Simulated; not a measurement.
# N_O (−1) in a 52-atom cell of Ba3V2O8 (R-3m)

Aim: the structure, spin and electronic states of N_O in Ba3V2O8 (R-3m) with charge −1. The model is a cell of 52 host atoms with 1 O taken out and 1 N put in.

Program: an electronic-structure code. Level of theory: plane-wave PAW DFT, PBEsol; relaxation and single points of a defect supercell at fixed charge in a uniform background. Results are calculated unless marked as measured.

## (1) The structure

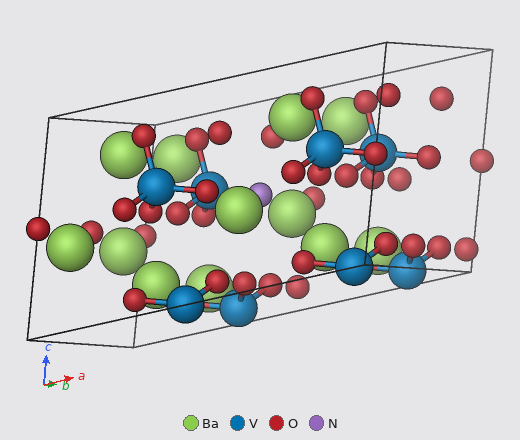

The starting structure, seen slightly off an axis (barium green, vanadium blue, oxygen red, nitrogen purple). Bonds to atoms that aren't drawn are left out. Some periodic images of atoms are drawn too.

The cell holds 52 atoms: 12 Ba, 8 V, 31 O and 1 N. Its edges and angles: a = 11.473 Å, b = 11.473 Å, c = 7.792 Å, α = 68.4°, β = 68.4°, γ = 60.0°. It derives from Ba3V2O8 (space group R-3m). Nearest the centre at fractional (0.380, 0.636, 0.696): N22 at 0.00 Å, V17 at 1.72 Å, Ba42 at 2.73 Å, Ba41 at 2.78 Å, O19 at 2.79 Å, O23 at 2.80 Å, O21 at 2.80 Å, Ba1 at 2.93 Å. The cell carries charge −1.

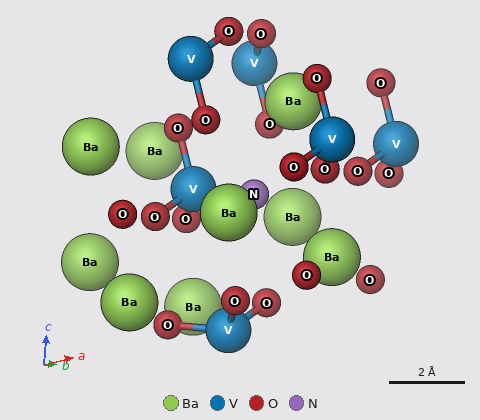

The atoms within 5 Å of the centre.

The host's dielectric constants go in as inputs: (4.01, 4.01, 4.07) for the electrons alone, (36.75, 36.75, 11.05) with the ions, computed on the host (DFPT, PBEsol).

The cell's shortest repeat is 7.8 Å.

## (2) Relaxation, PBEsol

The atoms start from small random displacements. Forces are taken at the zone centre alone. The cell holds 1 electron more than the neutral one, with a uniform background that keeps it neutral on the whole.

Contents of qm1.relax/input.yaml:

```yaml
crystal:
  lattice:
    - [-5.73636774, 9.93568037, 0.0]
    - [-11.47273548, 0.0, 0.0]
    - [-2.86818387, 1.65594673, 7.05283613]
  atoms:
    - { symbol: Ba, position: [0.39751789, 0.39751789, 0.61489268] }
    - { symbol: Ba, position: [0.10248211, 0.10248211, 0.38510732] }
    - { symbol: Ba, position: [0.0, 0.0, 0.0] }
    - { symbol: V, position: [0.20357983, 0.20357983, 0.77852102] }
    - { symbol: V, position: [0.29642017, 0.29642017, 0.22147898] }
    - { symbol: O, position: [0.16346108, 0.16346108, 0.01923353] }
    - { symbol: O, position: [0.33653892, 0.33653892, 0.98076647] }
    - { symbol: O, position: [0.13603319, 0.37974176, 0.6963837] }
    - { symbol: O, position: [0.37974176, 0.13603319, 0.6963837] }
    - { symbol: O, position: [0.13603319, 0.13603319, 0.6963837] }
    - { symbol: O, position: [0.36396681, 0.12025824, 0.3036163] }
    - { symbol: O, position: [0.36396681, 0.36396681, 0.3036163] }
    - { symbol: O, position: [0.12025824, 0.36396681, 0.3036163] }
    - { symbol: Ba, position: [0.39751789, 0.89751789, 0.61489268] }
    - { symbol: Ba, position: [0.10248211, 0.60248211, 0.38510732] }
    - { symbol: Ba, position: [0.0, 0.5, 0.0] }
    - { symbol: V, position: [0.20357983, 0.70357983, 0.77852102] }
    - { symbol: V, position: [0.29642017, 0.79642017, 0.22147898] }
    - { symbol: O, position: [0.16346108, 0.66346108, 0.01923353] }
    - { symbol: O, position: [0.33653892, 0.83653892, 0.98076647] }
    - { symbol: O, position: [0.13603319, 0.87974176, 0.6963837] }
    - { symbol: "N", position: [0.37974176, 0.63603319, 0.6963837] }
    - { symbol: O, position: [0.13603319, 0.63603319, 0.6963837] }
    - { symbol: O, position: [0.36396681, 0.62025824, 0.3036163] }
    - { symbol: O, position: [0.36396681, 0.86396681, 0.3036163] }
    - { symbol: O, position: [0.12025824, 0.86396681, 0.3036163] }
    - { symbol: Ba, position: [0.89751789, 0.39751789, 0.61489268] }
    - { symbol: Ba, position: [0.60248211, 0.10248211, 0.38510732] }
    - { symbol: Ba, position: [0.5, 0.0, 0.0] }
    - { symbol: V, position: [0.70357983, 0.20357983, 0.77852102] }
    - { symbol: V, position: [0.79642017, 0.29642017, 0.22147898] }
    - { symbol: O, position: [0.66346108, 0.16346108, 0.01923353] }
    - { symbol: O, position: [0.83653892, 0.33653892, 0.98076647] }
    - { symbol: O, position: [0.63603319, 0.37974176, 0.6963837] }
    - { symbol: O, position: [0.87974176, 0.13603319, 0.6963837] }
    - { symbol: O, position: [0.63603319, 0.13603319, 0.6963837] }
    - { symbol: O, position: [0.86396681, 0.12025824, 0.3036163] }
    - { symbol: O, position: [0.86396681, 0.36396681, 0.3036163] }
    - { symbol: O, position: [0.62025824, 0.36396681, 0.3036163] }
    - { symbol: Ba, position: [0.89751789, 0.89751789, 0.61489268] }
    - { symbol: Ba, position: [0.60248211, 0.60248211, 0.38510732] }
    - { symbol: Ba, position: [0.5, 0.5, 0.0] }
    - { symbol: V, position: [0.70357983, 0.70357983, 0.77852102] }
    - { symbol: V, position: [0.79642017, 0.79642017, 0.22147898] }
    - { symbol: O, position: [0.66346108, 0.66346108, 0.01923353] }
    - { symbol: O, position: [0.83653892, 0.83653892, 0.98076647] }
    - { symbol: O, position: [0.63603319, 0.87974176, 0.6963837] }
    - { symbol: O, position: [0.87974176, 0.63603319, 0.6963837] }
    - { symbol: O, position: [0.63603319, 0.63603319, 0.6963837] }
    - { symbol: O, position: [0.86396681, 0.62025824, 0.3036163] }
    - { symbol: O, position: [0.86396681, 0.86396681, 0.3036163] }
    - { symbol: O, position: [0.62025824, 0.86396681, 0.3036163] }
  host:
    repeats: [2, 2, 1]
    atoms:
      - { symbol: Ba, position: [0.79503577, 0.79503577, 0.61489268] }
      - { symbol: Ba, position: [0.20496423, 0.20496423, 0.38510732] }
      # ... 11 more atoms of the perfect host
total_charge: -1
basis:
  ecutwfc: 420
  xc_grid: 2
hamiltonian:
  xc: pbesol
kpoints:
  mp_grid: { grid: [1, 1, 1] }
scf:
  occupations: { method: fixed }
  max_iter: 100
output:
  forces: true
  charged_corrections:
    epsilon: [4.01, 4.01, 4.07]
    static_epsilon: [36.75, 36.75, 11.05]
    defect_position: [0.378549, 0.636607, 0.696472]
relax:
  f_tol: 0.03
  max_steps: 80
  random_displacement: { seed: 309 }
checkpoint:
  write: "../qm1.relax.run"
  compress: false
  write_wavefunctions: true
  write_every: 100000
```

Run with:

```
> dft run input.yaml --threads 4 --pin off --max-ram 6594MiB --backend cpu --events-out ev --progress --plain --runs-dir out
```

Numbers of over 12 decimals in the logs are rounded to 6 here.

Output:

```text
[... repeated set-up lines and file paths are left out, and long positions are rounded to six places ...]
Engine: dft, aarch64-unknown-linux-gnu
Pseudopotentials: kind: paw
Pseudopotential: Ba, paw, valence charge 10, recommended cutoff 420 eV (normal), Ba.paw
Pseudopotential: V, paw, valence charge 13, recommended cutoff 420 eV (normal), V.paw
Pseudopotential: O, paw, valence charge 6, recommended cutoff 420 eV (normal), O.paw
Pseudopotential: N, paw, valence charge 5, recommended cutoff 420 eV (normal), N.paw
Functional definition: PBEsol
  exchange = pbesol_x
  correlation = pbesol_c
Crystal: 52 atoms, lattice volume = 803.949 Å³
Basis set: ecut = 420 eV, 15673 PW (Γ), exchange–correlation on 160×160×108 points (8 copies of the dense FFT grid, shifted against one another)
Bands: 260, of which v1, the nominal top of the filled ones, is band 208 counted from 1 (207 counted from 0)
Symmetry: 1 space group operations
k-points: 1
Non-local potential: Ba, projectors of the file, l = 0: 3, l = 1: 2, l = 2: 2, l = 3: 2
Non-local potential: V, projectors of the file, l = 0: 3, l = 1: 2, l = 2: 3, l = 3: 1
Non-local potential: O, projectors of the file, l = 0: 2, l = 1: 2, l = 2: 1
Non-local potential: N, projectors of the file, l = 0: 2, l = 1: 2, l = 2: 1
PAW form: soft (Blöchl's): semilocal exchange-correlation on the pseudo side does not see the compensation charge
PAW frozen core: Ba, regenerated for the run's functional, and the local potential with it (the file was generated under x = pbe(κ = 0.804, μ = 0.219515), c = pbe(β = 0.066725))
PAW frozen core: V, regenerated for the run's functional, and the local potential with it (the file was generated under x = pbe(κ = 0.804, μ = 0.219515), c = pbe(β = 0.066725))
PAW frozen core: O, regenerated for the run's functional, and the local potential with it (the file was generated under x = pbe(κ = 0.804, μ = 0.219515), c = pbe(β = 0.066725))
PAW frozen core: N, regenerated for the run's functional, and the local potential with it (the file was generated under x = pbe(κ = 0.804, μ = 0.219515), c = pbe(β = 0.066725))
PAW one-centre angular grid: Ba, 194 points (default); XC on 64 Gauss nodes
PAW one-centre angular grid: V, 590 points (default); XC on 64 Gauss nodes
PAW one-centre angular grid: O, 110 points (default); XC on 64 Gauss nodes
PAW one-centre angular grid: N, 110 points (default); XC on 64 Gauss nodes
Initial density: superposition of atomic densities (neutral atoms scaled as one to the charged cell's electrons: chi_scale 0, normalization atom), corrected by the library's trained network
Initial wavefunctions: pseudopotential atomic-orbital guess
Functional: x = pbesol(κ = 0.804, μ = 0.123457), c = pbesol(β = 0.046)
SCF iter   1: F=—  HF=-111257.717417 eV  |F-HF|=—  |Δ(HF+E_count)|=         —  Δρ=1.76e-2  dr2=2.40e0  ethr=1.77e-3  ⟨swp⟩=5.0  Hψ=762  notcnv=0  defer=50
preconditioner: auto → Resta (q_TF=auto, 2.445 Å⁻¹)  ε∞=5.2  [insulator: Δε(μ)=2.199 eV  Ē_g=11.558 eV  n_scr=202 (ndim 8)  ℏωp=23.7 eV  f_vac=0.000  ε∞_Penn≈5.2]
SCF iter   2: F=—  HF=-111257.107882 eV  |F-HF|=—  |Δ(HF+E_count)|=   6.10e-1  Δρ=5.60e-3  dr2=3.43e-1  ethr=5.78e-4  ⟨swp⟩=3.0  Hψ=380  notcnv=0  defer=50
SCF iter   3: F=—  HF=-111257.085602 eV  |F-HF|=—  |Δ(HF+E_count)|=   2.23e-2  Δρ=4.79e-3  dr2=2.33e-1  ethr=8.25e-5  ⟨swp⟩=3.0  Hψ=424  notcnv=0  defer=50
SCF iter   4: F=—  HF=-111257.058736 eV  |F-HF|=—  |Δ(HF+E_count)|=   2.69e-2  Δρ=1.67e-3  dr2=3.43e-2  ethr=5.60e-5  ⟨swp⟩=3.0  Hψ=480  notcnv=0  defer=50
SCF iter   5: F=—  HF=-111257.056397 eV  |F-HF|=—  |Δ(HF+E_count)|=   2.34e-3  Δρ=1.38e-3  dr2=1.97e-2  ethr=8.23e-6  ⟨swp⟩=3.0  Hψ=353  notcnv=0  defer=50
SCF iter   6: F=—  HF=-111257.055140 eV  |F-HF|=—  |Δ(HF+E_count)|=   1.26e-3  Δρ=5.13e-4  dr2=2.56e-3  ethr=4.74e-6  ⟨swp⟩=3.0  Hψ=468  notcnv=0  defer=50
SCF iter   7: F=—  HF=-111257.054889 eV  |F-HF|=—  |Δ(HF+E_count)|=   2.51e-4  Δρ=2.36e-4  dr2=4.53e-4  ethr=6.15e-7  ⟨swp⟩=3.0  Hψ=423  notcnv=0  defer=50
SCF iter   8: F=—  HF=-111257.054953 eV  |F-HF|=—  |Δ(HF+E_count)|=   6.41e-5  Δρ=1.49e-4  dr2=2.07e-4  ethr=1.09e-7  ⟨swp⟩=2.0  Hψ=420  notcnv=0  defer=50
SCF iter   9: F=—  HF=-111257.054947 eV  |F-HF|=—  |Δ(HF+E_count)|=   6.47e-6  Δρ=7.70e-5  dr2=5.84e-5  ethr=4.97e-8  ⟨swp⟩=2.0  Hψ=412  notcnv=0  defer=50
SCF iter  10: F=-111257.054943 eV  HF=-111257.054946 eV  |F-HF|=2.54e-6  |Δ(HF+E_count)|=   1.13e-6  Δρ=2.80e-5  dr2=7.21e-6  ethr=5.41e-9  ⟨swp⟩=4.0  Hψ=710  notcnv=0
SCF 1 converged in 10 iterations: F = -111257.054943 eV  dr2 = 7.21e-6
  greatest PAW one-centre occupation: 1.000 electrons in one spin orbital (limit 2), on the V atom at site 43 (counted from 0), in its partial waves of l = 0
relax step   1: F+E_penalty+E_count = -111257.05494331 eV  Δ(F+E_penalty+E_count) = +0.000e0 eV  max|allowed force component| = 4.567e0 eV/Å  Δτ_max = 0.0000 Å  (10 SCF iters, dr2 threshold 2.25e-5 eV, accepted)
[... the SCF cycles and remarks between the steps are left out from here to the last step ...]
relax step   2: F+E_penalty+E_count = -111258.82304298 eV  Δ(F+E_penalty+E_count) = -1.768e0 eV  max|allowed force component| = 1.982e0 eV/Å  Δτ_max = 0.1950 Å  (8 SCF iters, dr2 threshold 1.00e-4 eV, accepted)
relax step   3: F+E_penalty+E_count = -111259.22237178 eV  Δ(F+E_penalty+E_count) = -3.993e-1 eV  max|allowed force component| = 3.869e-1 eV/Å  Δτ_max = 0.1986 Å  (8 SCF iters, dr2 threshold 1.00e-4 eV, accepted)
relax step   4: F+E_penalty+E_count = -111259.36996959 eV  Δ(F+E_penalty+E_count) = -1.476e-1 eV  max|allowed force component| = 2.444e-1 eV/Å  Δτ_max = 0.2000 Å  (9 SCF iters, dr2 threshold 9.35e-6 eV, accepted)
relax step   5: F+E_penalty+E_count = -111259.27733995 eV  Δ(F+E_penalty+E_count) = +9.263e-2 eV  max|allowed force component| = 3.501e-1 eV/Å  Δτ_max = 0.0925 Å  (9 SCF iters, dr2 threshold 3.73e-6 eV, rejected (line search))
relax step   6: F+E_penalty+E_count = -111259.39307214 eV  Δ(F+E_penalty+E_count) = -2.310e-2 eV  max|allowed force component| = 1.162e-1 eV/Å  Δτ_max = 0.0450 Å  (11 SCF iters, accepted)
relax step   7: F+E_penalty+E_count = -111259.39522924 eV  Δ(F+E_penalty+E_count) = -2.157e-3 eV  max|allowed force component| = 6.559e-2 eV/Å  Δτ_max = 0.0447 Å  (8 SCF iters, dr2 threshold 3.05e-6 eV, accepted)
relax step   8: F+E_penalty+E_count = -111259.39705959 eV  Δ(F+E_penalty+E_count) = -1.830e-3 eV  max|allowed force component| = 2.747e-2 eV/Å  Δτ_max = 0.0153 Å  (7 SCF iters, dr2 threshold 9.72e-7 eV, accepted)
iter 1 solved again at ethr=1.76e-10 eV; its pass at ethr=3.10e-3 eV (dr2=7.32e-7 eV) is discarded
SCF iter   1: F=—  HF=-111259.397062 eV  |F-HF|=—  |Δ(HF+E_count)|=         —  Δρ=9.31e-6  dr2=7.33e-7  ethr=1.76e-10  ⟨swp⟩=1.0  Hψ=634  notcnv=0  defer=48
SCF iter   2: F=—  HF=-111259.397060 eV  |F-HF|=—  |Δ(HF+E_count)|=   2.16e-6  Δρ=8.97e-6  dr2=7.53e-7  ethr=1.76e-10  ⟨swp⟩=2.0  Hψ=420  notcnv=0  defer=48
SCF iter   3: F=-111259.397060 eV  HF=-111259.397060 eV  |F-HF|=7.76e-9  |Δ(HF+E_count)|=   6.41e-8  Δρ=3.10e-6  dr2=9.74e-8  ethr=2.40e-11  ⟨swp⟩=4.0  Hψ=813  notcnv=0
SCF 9 converged in 3 iterations: F = -111259.397060 eV  dr2 = 9.74e-8
relax step   9: F+E_penalty+E_count = -111259.39706004 eV  Δ(F+E_penalty+E_count) = -4.491e-7 eV  max|allowed force component| = 2.754e-2 eV/Å  Δτ_max = 0.0000 Å  (3 SCF iters, accepted)
NSCF: frozen V_eff on 1 k-points
the band table was solved once a step of the walk had ended and its energy, with any forces and stress, was formed, with the checks that follow a solve (1118 applications of the Hamiltonian). They found nothing against the state; [...]
SCF converged after 3 iterations
Free energy (F): -111259.397060 eV
Harris-Foulkes:  -111259.397060 eV  (|F-HF|=7.76e-9)
Internal energy: -111259.397060 eV  (E = F + TS)
E sigma→0 (E₀):  -111259.397060 eV
Fermi energy:    8.224086 eV
--- Per-component energies (eV) ---
  E_band       = -2406.326218
  E_kinetic    = 10284.420948
  E_local      = -28017.319119  (includes V_loc(G=0)·N_el)
  E_nonlocal   = 1853.691758
  E_hartree    = 11268.459166
  E_xc         = -5380.740323
  E_vxc        = -5951.473934  (∫ρ·V_xc dr)
  E_paw        = -75197.766508  (= ΣΔE_a)
  E_vpaw       = -3112.634544  (= ΣTr[D̂ρ^β])
  E_aug_tail   = 0.077455  (compensation charges beyond the density's cutoff)
  E_ewald      = -26074.357091
  E_core_change = 4.136654  (= ΣΔE_core)
  E_smearing   = -0.000000  (= −TS)
  E_closure    = 0.000000  (closes the sum)
  E_deformation_potential = -18.111971  (in the stress; not in F)
  Σ components = -111259.397060   (vs F -111259.397060, Δ=0.00e0)
--- Forces (eV/Å), atoms counted from 1 ---
  atom   1  Ba    -0.00600919    -0.00273077    -0.00807583
  atom   2  Ba     0.00675239    -0.00209103     0.00263104
  [... 11 atoms left out ...]
  atom  14  Ba    -0.00370423    -0.00004200     0.00332529
  [... 2 atoms left out ...]
  atom  17  V      0.00349301     0.02754451    -0.02237880
  [... 1 atom left out ...]
  atom  19  O     -0.00297902     0.00363584     0.00856680
  [... 1 atom left out ...]
  atom  21  O     -0.00004472     0.00481775    -0.00005464
  atom  22  N     -0.00361554    -0.02059259     0.01300635
  atom  23  O      0.00482815     0.00463664     0.00291792
  [... 10 atoms left out ...]
  atom  34  O     -0.00756909    -0.00223274    -0.00114562
  [... 6 atoms left out ...]
  atom  41  Ba     0.01105305    -0.00708565    -0.00829591
  atom  42  Ba    -0.00214644    -0.00108843    -0.00207022
  [... 10 atoms left out ...]
  max |Σ_I F_I| component: 5.71e-5 eV/Å
--- Charged-cell corrections in eV (Makov–Payne, q = -1.000 e, ε = [36.750, 36.750, 11.050]) ---
  F (periodic)     = -111259.397060  (uncorrected; the corrections below are reported, never added to it)
  E_corr1          = +0.088979  (monopole, q²α_M/2ε̄L, of the cell on which ε is isotropic)
  F Makov-Payne    = -111259.308081  (F + E_corr1; no measured alignment; for a localised charge, not one spread in a band: unchecked)
  no potential alignment in this run, which stands beside a crystal: run the host's input off dft write-host-input, and read the two finished runs by dft place-levels (neither reads a slab, a wire or a sheet, whose cell leaves a vacuum)
--- Band table (eV) ---
  k-point 0: bands = ["-55.8519", "-55.8366", "-55.8116", "-55.7925", [... 252 left out ...] "14.0989", "14.1167", "14.1284", "14.2353"]
--- Relaxed structure (9 steps of the walk, 8 accepted, 0 SCFs on fresh bases) ---
  F+E_penalty+E_count = -111259.39706004 eV   max|allowed force component| = 2.754e-2 eV/Å
  atoms:
    - { symbol: Ba, position: [0.392070, 0.405307, 0.617016] }
    - { symbol: Ba, position: [0.102963, 0.102870, 0.388654] }
    [... 11 atoms left out ...]
    - { symbol: Ba, position: [0.392585, 0.890976, 0.616214] }
    [... 2 atoms left out ...]
    - { symbol: V, position: [0.204243, 0.702513, 0.776777] }
    [... 1 atom left out ...]
    - { symbol: O, position: [0.171686, 0.656146, 0.024550] }
    [... 1 atom left out ...]
    - { symbol: O, position: [0.134779, 0.883507, 0.693174] }
    - { symbol: N, position: [0.376700, 0.637620, 0.688484] }
    - { symbol: O, position: [0.134371, 0.630494, 0.697651] }
    [... 10 atoms left out ...]
    - { symbol: O, position: [0.637157, 0.376605, 0.700263] }
    [... 6 atoms left out ...]
    - { symbol: Ba, position: [0.603149, 0.602907, 0.387687] }
    - { symbol: Ba, position: [0.484315, 0.507619, -0.004523] }
    [... 10 atoms left out ...]
```

Wall time 49 s (4 threads of Arm Neoverse V1, shared host); peak memory 1.1 GiB; 3.1 min of CPU time.

The steps of the relaxation:

```
step  energy less that of the first step (eV)  largest force component (eV/Å)
   1                                   0.0000                          4.5669
   2                                  -1.7681                          1.9824
   3                                  -2.1674                          0.3869
   4                                  -2.3150                          0.2444
   5                                  -2.2224                          0.3501
   6                                  -2.3381                          0.1162
   7                                  -2.3403                          0.0656
   8                                  -2.3421                          0.0275
   9                                  -2.3421                          0.0275
```

Relaxation step 5 was tried and not accepted.

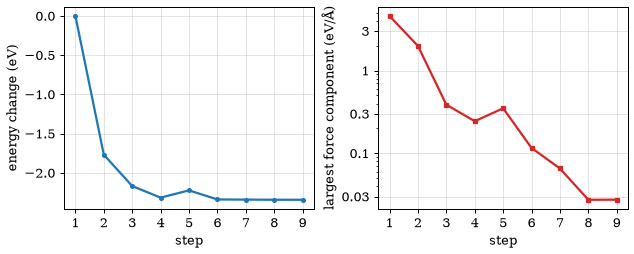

Energy and largest force along the relaxation.

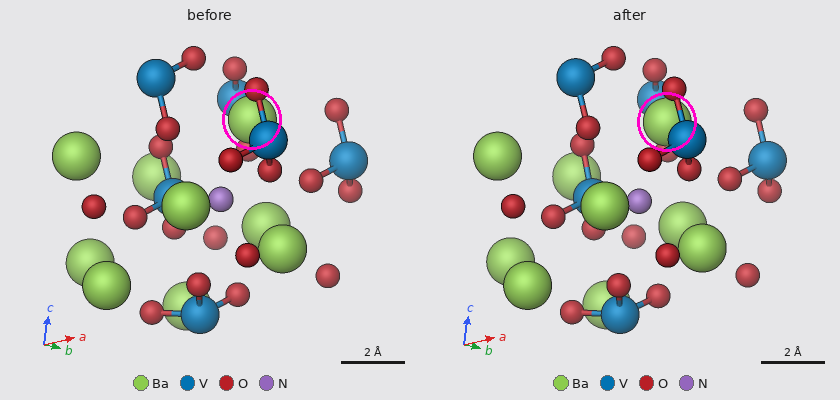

Before and after: the atoms that start within 5 Å of the centre. Ba42, which moves most, is ringed if it is among them.

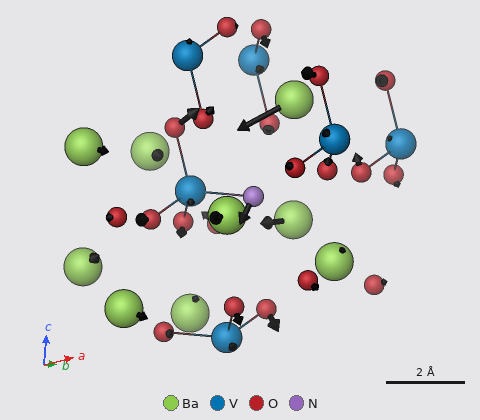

Displacements in the relaxation from the typed sites near the centre, exaggerated, the mean shift taken out; the longest in the cell stands for 0.17 Å.

The atoms that moved most (Å, from the sites as typed, ahead of the random displacement, the mean shift of all atoms taken out):

```
atom      dx      dy      dz  length
Ba42   0.018  -0.166  -0.039   0.172
Ba14   0.102  -0.050   0.002   0.114
 O19   0.024   0.087   0.030   0.095
 O32   0.080  -0.020   0.015   0.084
 Ba1  -0.062  -0.054   0.008   0.082
 N22   0.024  -0.046  -0.063   0.082
 O23   0.072  -0.018   0.002   0.074
 O25  -0.040   0.004  -0.059   0.072
```

The largest force component ends at 0.0275 eV/Å, within the tolerance of 0.03 eV/Å. The energy fell by 2.34 eV, counted from the randomly displaced start.

Neighbours of N22 at the end:

```
atom  distance (Å)
 V17         1.686
Ba42         2.679
Ba41         2.752
 O19         2.795
 O23         2.796
 O21         2.799
 Ba1         2.828
Ba14         2.837
```

[end of part 1 of 2]

[Logs are printed without paths, hosts, clocks, repeated set-up lines and the standing remarks that a program may print on its own settings, such as how far it seeks lower states.]

[Hosts, paths, dates, database ids (printed as entryN), source tags and the programs' standing remarks are cut or masked in the printed files.]

[A defect's name tells the site on which it was built; relaxed atoms can leave that site.]

[For some hosts the program warned that the k-mesh of the response run may be too coarse for force constants and the static dielectric constant; such warnings are not shown here.]
